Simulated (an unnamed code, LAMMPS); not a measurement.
## Relaxing amorphous ZrO2 at 4.68 g/cm^3 (84 atoms)

Aim: bring amorphous ZrO2 at 4.68 g/cm^3 (84 atoms) to a nearby minimum of the energy and see what moves.

Program: the unnamed code. Level of theory: Kohn-Sham DFT, PBE, PAW (set soft_2), plane waves. Results are calculated unless marked as measured.

### 1. Set-up

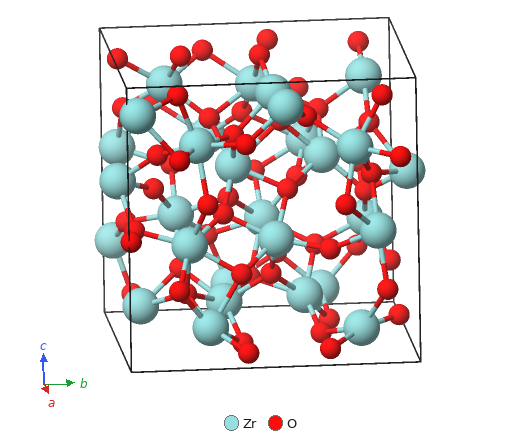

The cell as given, slightly off an axis (zirconium light teal, oxygen red). Bonds to atoms that aren't drawn are left out. Some periodic images of atoms are drawn too.

The cell holds 84 atoms: 28 Zr and 56 O. Its edges and angles: a = 10.697 Å, b = 10.697 Å, c = 10.697 Å, α = 90.0°, β = 90.0°, γ = 90.0°. 84 atoms (28 Zr, 56 O) placed at random at 4.68 g/cm³, melted at 5000 K for 10 ps at fixed volume with the Morse and Coulomb pair potential with partial charges (Pedone, Malavasi, Menziani, Cormack and Segre, J. Phys. Chem. B 110, 11780 (2006)). Quenched from 5000 K to 300 K at 50 K/ps and fixed volume, held 5 ps, then minimised at fixed cell. The density is one point of a scan and needn't be that of the real material.

Before any run, some limits are plain. The quench rate of 50 K/ps is orders of magnitude faster than experiment, which tends to freeze in extra defects. The starting topology of bonds comes from the classical model. Only the Γ point is sampled in the main run, in a cell whose shortest periodic width is 11 Å.

### 2. How the cell was made

A classical potential makes the cell.

This step: classical MD, Morse and Coulomb pair potential with partial charges (Pedone, Malavasi, Menziani, Cormack and Segre, J. Phys. Chem. B 110, 11780 (2006)) (LAMMPS 22 Jul 2025 - Update 4).

File in.lmp:

```
# melt-quench of Zr28O56
units metal
atom_style charge
boundary p p p
region box block 0 10.6975 0 10.6975 0 10.6975
create_box 2 box
mass 1 91.2240   # Zr
mass 2 15.9990   # O
create_atoms 1 random 28 35088 NULL overlap 1.5 maxtry 2000
create_atoms 2 random 56 35095 NULL overlap 1.5 maxtry 2000
pair_style hybrid/overlay pedone 5.5 coul/long 8.0
pair_coeff * * coul/long
pair_coeff 1 2 pedone 0.206237 2.479675 2.436997 1   # Zr-O
pair_coeff 2 2 pedone 0.042395 1.379316 3.618701 22   # O-O
set type 1 charge 2.4
set type 2 charge -1.2
kspace_style pppm 1.0e-4
neigh_modify delay 0 every 1 check yes
thermo_style custom step time temp pe press density
thermo_modify norm yes
timestep 0.002
thermo 100
min_style cg
minimize 1e-4 1e-4 200 2000
reset_timestep 0
velocity all create 5000 35089 mom yes dist gaussian
fix lim all nve/limit 0.05
fix lan all langevin 5000 5000 0.2 35090 zero yes
thermo 500
run 1000 post no
unfix lim
unfix lan
thermo 833
fix md all nvt temp 5000 5000 0.2
run 5000 post no
unfix md
thermo 4700
fix md all nvt temp 5000 300 0.2
run 47000 post no
unfix md
thermo 1250
fix md all nvt temp 300 300 0.2
run 2500 post no
unfix md
thermo 100
min_style cg
minimize 0 1e-3 2000 20000
write_dump all custom glass.dump id type xs ys zs modify sort id
```

Launch:

```console
$ lmp -in in.lmp -log none -nocite
```

Numbers of over 12 decimals in the logs are rounded to 6 here.

Log:

```text
LAMMPS (22 Jul 2025 - Update 4)
Created orthogonal box = (0 0 0) to (10.6975 10.6975 10.6975)
Created 28 atoms
Created 56 atoms
PPPM initialization ...
  G vector (1/distance) = 0.38415184
  grid = 12 12 12
  estimated relative force accuracy = 5.9681012e-05
   Step          Time           Temp          PotEng         Press         Density
         0   0              0              1.1837387      1302774.3      4.6800281
        80   0.16           0             -14.980333     -69053.546      4.6800281
80 steps with 84 atoms
Minimization stats:
  Stopping criterion = energy tolerance
  Energy initial, next-to-last, final =
      1.18373868114737  -14.9789272433056  -14.9803332015591
  Force two-norm initial, final = 344.37059 2.0951307
  Iterations, force evaluations = 80 102
   Step          Time           Temp          PotEng         Press         Density
[... 12 lines left out ...]
[... 1 line left out ...]
5000 steps with 84 atoms
   Step          Time           Temp          PotEng         Press         Density
[... 12 lines left out ...]
47000 steps with 84 atoms
   Step          Time           Temp          PotEng         Press         Density
[... 2 lines left out ...]
     55000   110            330.90461     -15.150679     -93494.382      4.6800281
     55500   111            319.98903     -15.152671     -93531.053      4.6800281
2500 steps with 84 atoms
   Step          Time           Temp          PotEng         Press         Density
     55500   111            319.98903     -15.152671     -93531.053      4.6800281
     55528   111.056        319.98903     -15.190709     -97966.586      4.6800281
28 steps with 84 atoms
Minimization stats:
  Stopping criterion = linesearch alpha is zero
  Energy initial, next-to-last, final =
       -15.15267136657  -15.1907092982035  -15.1907092982035
  Force two-norm initial, final = 11.224719 0.039642517
  Iterations, force evaluations = 28 79
```

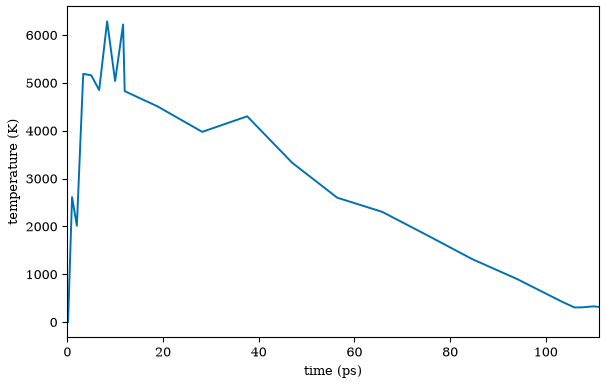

Temperature, plotted against time.

### 3. Single point at the start

The forces at the start show how far the geometry lies from a minimum of this functional.

File input.yaml:

```yaml
crystal:
  lattice:
    - [10.6975, 0.0, 0.0]
    - [0.0, 10.6975, 0.0]
    - [0.0, 0.0, 10.6975]
  atoms:
    - { symbol: Zr, position: [0.95688, 0.55314, 0.90419] }
    - { symbol: Zr, position: [0.68355, 0.53669, 0.38308] }
    - { symbol: Zr, position: [0.5042, 0.08026, 0.12556] }
    - { symbol: Zr, position: [0.34234, 0.18966, 0.86938] }
    - { symbol: Zr, position: [0.30227, 0.22515, 0.40217] }
    - { symbol: Zr, position: [0.85496, 0.79902, 0.73388] }
    - { symbol: Zr, position: [0.10055, 0.04439, 0.60087] }
    - { symbol: Zr, position: [0.15226, 0.41721, 0.11649] }
    - { symbol: Zr, position: [0.24344, 0.5285, 0.36458] }
    - { symbol: Zr, position: [0.04149, 0.36263, 0.61866] }
    - { symbol: Zr, position: [0.82014, 0.87693, 0.42909] }
    - { symbol: Zr, position: [0.30268, 0.88184, 0.86446] }
    - { symbol: Zr, position: [0.12677, 0.73812, 0.08507] }
    - { symbol: Zr, position: [0.11798, 0.68799, 0.60777] }
    - { symbol: Zr, position: [0.82136, 0.29292, 0.10863] }
    - { symbol: Zr, position: [0.03027, 0.03095, 0.25839] }
    - { symbol: Zr, position: [0.50622, 0.40835, 0.60906] }
    - { symbol: Zr, position: [0.76096, 0.23039, 0.38796] }
    - { symbol: Zr, position: [0.30323, 0.50099, 0.85118] }
    - { symbol: Zr, position: [0.77624, 0.81795, 0.08004] }
    - { symbol: Zr, position: [0.44996, 0.65257, 0.1327] }
    - { symbol: Zr, position: [0.4357, 0.72109, 0.62031] }
    - { symbol: Zr, position: [0.56736, 0.00276, 0.58171] }
    - { symbol: Zr, position: [0.62316, 0.54002, 0.88582] }
    - { symbol: Zr, position: [0.98197, 0.03882, 0.89738] }
    - { symbol: Zr, position: [0.29557, 0.87874, 0.36378] }
    - { symbol: Zr, position: [0.51113, 0.36804, 0.13378] }
    - { symbol: Zr, position: [0.8009, 0.2591, 0.74617] }
    - { symbol: O, position: [0.86823, 0.28635, 0.55052] }
    - { symbol: O, position: [0.63288, 0.35977, 0.46655] }
    - { symbol: O, position: [0.4348, 0.1379, 0.52168] }
    - { symbol: O, position: [0.4511, 0.86699, 0.49205] }
    - { symbol: O, position: [0.7954, 0.40528, 0.28754] }
    - { symbol: O, position: [0.87748, 0.90138, 0.23311] }
    - { symbol: O, position: [0.70242, 0.04607, 0.4337] }
    - { symbol: O, position: [0.16001, 0.22452, 0.54705] }
    - { symbol: O, position: [0.28821, 0.64631, 0.51723] }
    - { symbol: O, position: [0.83905, 0.19079, 0.93236] }
    - { symbol: O, position: [0.93362, 0.75718, 0.54824] }
    - { symbol: O, position: [0.73758, 0.71754, 0.35243] }
    - { symbol: O, position: [0.46188, 0.88384, 0.73492] }
    - { symbol: O, position: [0.33586, 0.47499, 0.17878] }
    - { symbol: O, position: [0.64806, 0.95936, 0.0933] }
    - { symbol: O, position: [0.48598, 0.23435, 0.9955] }
    - { symbol: O, position: [0.08272, 0.51822, 0.49834] }
    - { symbol: O, position: [0.93363, 0.6951, 0.04427] }
    - { symbol: O, position: [0.65364, 0.3985, 0.74648] }
    - { symbol: O, position: [0.23532, 0.0539, 0.7673] }
    - { symbol: O, position: [0.16494, 0.47254, 0.72293] }
    - { symbol: O, position: [0.27039, 0.72536, 0.74726] }
    - { symbol: O, position: [0.37835, 0.02613, 0.97125] }
    - { symbol: O, position: [0.18324, 0.87236, 0.5366] }
    - { symbol: O, position: [0.13892, 0.86333, 0.23388] }
    - { symbol: O, position: [0.99666, 0.17956, 0.73652] }
    - { symbol: O, position: [0.96833, 0.40895, 0.04599] }
    - { symbol: O, position: [0.46975, 0.57573, 0.75389] }
    - { symbol: O, position: [0.62212, 0.69138, 0.03508] }
    - { symbol: O, position: [0.77804, 0.64002, 0.83014] }
    - { symbol: O, position: [0.84184, 0.89688, 0.91022] }
    - { symbol: O, position: [0.6889, 0.41503, 0.02245] }
    - { symbol: O, position: [0.36437, 0.40184, 0.46747] }
    - { symbol: O, position: [0.38965, 0.33873, 0.753] }
    - { symbol: O, position: [0.91906, 0.41655, 0.76921] }
    - { symbol: O, position: [0.96883, 0.00989, 0.4512] }
    - { symbol: O, position: [0.15094, 0.56524, 0.97102] }
    - { symbol: O, position: [0.12362, 0.58715, 0.21571] }
    - { symbol: O, position: [0.17549, 0.34375, 0.29765] }
    - { symbol: O, position: [0.4189, 0.95225, 0.23754] }
    - { symbol: O, position: [0.65096, 0.22601, 0.19516] }
    - { symbol: O, position: [0.56076, 0.52699, 0.23647] }
    - { symbol: O, position: [0.1211, 0.88214, 0.94562] }
    - { symbol: O, position: [0.34181, 0.69985, 0.28651] }
    - { symbol: O, position: [0.45492, 0.50993, 0.98374] }
    - { symbol: O, position: [0.00841, 0.68073, 0.76795] }
    - { symbol: O, position: [0.24157, 0.33226, 0.96105] }
    - { symbol: O, position: [0.56191, 0.58913, 0.53173] }
    - { symbol: O, position: [0.41139, 0.22589, 0.23573] }
    - { symbol: O, position: [0.98562, 0.94416, 0.72135] }
    - { symbol: O, position: [0.04649, 0.09179, 0.07223] }
    - { symbol: O, position: [0.204, 0.06182, 0.35946] }
    - { symbol: O, position: [0.71668, 0.86628, 0.60941] }
    - { symbol: O, position: [0.6671, 0.13221, 0.68884] }
    - { symbol: O, position: [0.89783, 0.18051, 0.25608] }
    - { symbol: O, position: [0.32281, 0.74681, 0.01689] }
kpoints:
  mp_grid: { grid: [1, 1, 1] }
hamiltonian:
  xc: pbe
scf:
  occupations: { method: fermi_dirac, width: 0.025 }
output:
  forces: true
```

Launch:

```console
$ dft run input.yaml --threads 4 --pin off --max-ram 8192MiB --backend cpu --events-out ev --progress --plain --runs-dir out
```

Log:

```text
Engine: dft, aarch64-unknown-linux-gnu
Pseudopotentials: kind: paw
Pseudopotential: Zr, paw, valence charge 12, recommended cutoff 420 eV (normal), Zr.paw
Pseudopotential: O, paw, valence charge 6, recommended cutoff 420 eV (normal), O.paw
[... 5 lines on functional and potentials left out ...]
Crystal: 84 atoms, lattice volume = 1224.185 Å³
Basis set: ecut = 420 eV, 23847 PW (Γ), exchange–correlation on 144×144×144 points (8 copies of the dense FFT grid, shifted against one another)
Bands: 420, of which v1, the nominal top of the filled ones, is band 336 counted from 1 (335 counted from 0)
Symmetry: 1 space group operations
Space group: P1 (ITA 1), of the structure as read, at distance tolerance 1.1e-4 Å
k-points: 1
[... 5 lines on functional and potentials left out ...]
Initial density: superposition of atomic densities (neutral atoms: chi_scale 0, normalization atom), corrected by the library's trained network
Initial wavefunctions: pseudopotential atomic-orbital guess
Functional: x = pbe(κ = 0.804, μ = 0.219515), c = pbe(β = 0.066725)
SCF iter   1: F=—  HF=-149056.132623 eV  |F-HF|=—  |Δ(HF+E_count)|=         —  Δρ=4.06e-3  dr2=1.99e-1  ethr=1.77e-3  ⟨swp⟩=5.0  Hψ=1556  notcnv=0  defer=50
preconditioner: auto → Resta (q_TF=auto, 2.469 Å⁻¹)  ε∞=3.7  [insulator: Δε(μ)=2.940 eV  Ē_g=15.916 eV  σ=0.025 eV  W_gap=1.00  n_scr=304 (ndim 8)  ℏωp=26.3 eV  f_vac=0.104  D(μ)=0.00/eV (n_scr^D=0)  ε∞_Penn≈3.7]
SCF iter   2: F=—  HF=-149056.108229 eV  |F-HF|=—  |Δ(HF+E_count)|=   2.44e-2  Δρ=2.23e-3  dr2=3.39e-2  ethr=2.97e-5  ⟨swp⟩=2.0  Hψ=823  notcnv=0  defer=78
SCF iter   3: F=—  HF=-149056.109617 eV  |F-HF|=—  |Δ(HF+E_count)|=   1.39e-3  Δρ=1.03e-3  dr2=1.03e-2  ethr=5.04e-6  ⟨swp⟩=2.0  Hψ=549  notcnv=0  defer=47
automatic band count: iteration 3 solves 389 bands in place of 420: the levels show a gap, and the empty bands left out lie too high to hold charge; the band table lists the bands solved (type scf.n_extra_bands for more)
SCF iter   4: F=—  HF=-149056.111740 eV  |F-HF|=—  |Δ(HF+E_count)|=   2.12e-3  Δρ=2.85e-4  dr2=8.99e-4  ethr=1.54e-6  ⟨swp⟩=2.0  Hψ=518  notcnv=0  defer=47
SCF iter   5: F=—  HF=-149056.112209 eV  |F-HF|=—  |Δ(HF+E_count)|=   4.69e-4  Δρ=1.85e-4  dr2=4.11e-4  ethr=1.34e-7  ⟨swp⟩=2.0  Hψ=563  notcnv=0  defer=47
SCF iter   6: F=—  HF=-149056.112215 eV  |F-HF|=—  |Δ(HF+E_count)|=   5.54e-6  Δρ=5.79e-5  dr2=3.62e-5  ethr=6.12e-8  ⟨swp⟩=2.0  Hψ=516  notcnv=0  defer=47
SCF iter   7: F=—  HF=-149056.115199 eV  |F-HF|=—  |Δ(HF+E_count)|=   2.98e-3  Δρ=3.12e-5  dr2=1.17e-5  ethr=5.39e-9  ⟨swp⟩=2.0  Hψ=610  notcnv=0  defer=47
SCF iter   8: F=—  HF=-149056.115200 eV  |F-HF|=—  |Δ(HF+E_count)|=   1.34e-6  Δρ=1.11e-5  dr2=1.53e-6  ethr=1.74e-9  ⟨swp⟩=2.0  Hψ=564  notcnv=0  defer=47
SCF iter   9: F=—  HF=-149056.115202 eV  |F-HF|=—  |Δ(HF+E_count)|=   1.32e-6  Δρ=3.91e-6  dr2=2.41e-7  ethr=2.28e-10  ⟨swp⟩=2.0  Hψ=518  notcnv=0  defer=47
SCF iter  10: F=—  HF=-149056.115202 eV  |F-HF|=—  |Δ(HF+E_count)|=   2.41e-7  Δρ=4.03e-6  dr2=1.92e-7  ethr=1.49e-11  ⟨swp⟩=4.0  Hψ=1239  notcnv=0
SCF iter  11: F=-149056.115202 eV  HF=-149056.115202 eV  |F-HF|=8.61e-9  |Δ(HF+E_count)|=   1.95e-9  Δρ=7.64e-7  dr2=7.29e-9  ethr=1.49e-11  ⟨swp⟩=2.0  Hψ=1182  notcnv=0
SCF 1 converged in 11 iterations: F = -149056.115202 eV  dr2 = 7.29e-9
  greatest PAW one-centre occupation: 0.995 electrons in one spin orbital (limit 2), on the Zr atom at site 21 (counted from 0), in its partial waves of l = 0
SCF converged after 11 iterations
Free energy (F): -149056.115202 eV
Harris-Foulkes:  -149056.115202 eV  (|F-HF|=8.61e-9)
Internal energy: -149056.115202 eV  (E = F + TS)
E sigma→0 (E₀):  -149056.115202 eV
Fermi energy:    8.993710 eV
--- Per-component energies (eV) ---
  E_band       = -4650.976442
  E_kinetic    = 19059.706356
  E_local      = -47581.173936  (includes V_loc(G=0)·N_el)
  E_nonlocal   = 4798.855324
  E_hartree    = 16941.712749
  E_xc         = -8670.339482
  E_vxc        = -10629.072256  (∫ρ·V_xc dr)
  E_paw        = -91513.511300  (= ΣΔE_a)
  E_vpaw       = -4182.854014  (= ΣTr[D̂ρ^β])
  E_aug_tail   = 0.137879  (compensation charges beyond the density's cutoff)
  E_ewald      = -42091.502791
  E_smearing   = -0.000000  (= −TS)
  E_closure    = -0.000000  (closes the sum)
  Σ components = -149056.115202   (vs F -149056.115202, Δ=0.00e0)
--- Forces (eV/Å), atoms counted from 1 ---
  atom   1  Zr    -0.06995758    -0.07166582    -0.86494727
  atom   2  Zr    -0.12780936     0.59913673    -1.54180575
  atom   3  Zr     0.03092992    -2.17376544     0.48148176
  atom   4  Zr    -0.32953531     0.89710810     0.65385894
  atom   5  Zr     1.36436388    -0.61382501     0.03367738
  atom   6  Zr    -0.07199263     0.27012013    -0.95093443
  atom   7  Zr    -0.27922208    -0.49479342    -0.45595991
  atom   8  Zr    -0.25254502    -0.25161126     0.84097565
  atom   9  Zr     0.13821439     0.13262414     0.24489534
  atom  10  Zr     0.65250320     0.29816215    -0.22174653
  atom  11  Zr    -0.03883377    -0.63903097     0.58021687
  atom  12  Zr    -0.16965938     0.23788726    -0.13260814
  atom  13  Zr     0.03135013     1.01920954     0.36509626
  atom  14  Zr    -0.28247204     0.12833448    -0.09559047
[...]
atom  83  O     -0.50924007     0.55447571     0.06488009
  atom  84  O     -0.04721175    -0.05681048     0.05305820
  max |Σ_I F_I| component: 3.07e-5 eV/Å
```

Elapsed: 16 s, on 4 threads of Arm Neoverse V1, shared host; peak memory 1.7 GiB; 62 s of CPU time.

Read from the output:

* free energy: -149056.1152 eV
* free energy per atom: -1774.4776 eV/atom
* SCF cycles: 11
* r.m.s. force component: 0.4832 eV/Å
* longest force: 2.227 eV/Å
* Fermi energy: 8.994 eV

The r.m.s. force component of 0.48 eV/Å sets the starting point.

Neighbours are counted within 2.82 Å (O-Zr).

Length of the force by element and coordination:

```csv
element,coordination,atoms,mean length of the force (eV/Å),spread,least,most
O,all,56,0.466,0.234,0.0892,1.18
O,2,6,0.443,0.169,0.199,0.641
O,3,42,0.455,0.235,0.0892,1.18
O,4,8,0.542,0.253,0.185,0.901
Zr,all,28,1.15,0.493,0.311,2.23
Zr,5,3,1.58,0.318,1.16,1.93
Zr,6,20,1.12,0.414,0.321,2.23
Zr,7,5,0.973,0.687,0.311,2.09
```

(Part 1 of 4 ends here.)

[Logs are printed without paths, hosts, clocks, repeated set-up lines and the standing remarks that a program may print on its own settings, such as how far it seeks lower states.]

[Hosts, paths, dates, database ids (printed as entryN), source tags and the programs' standing remarks are cut or masked in the printed files.]
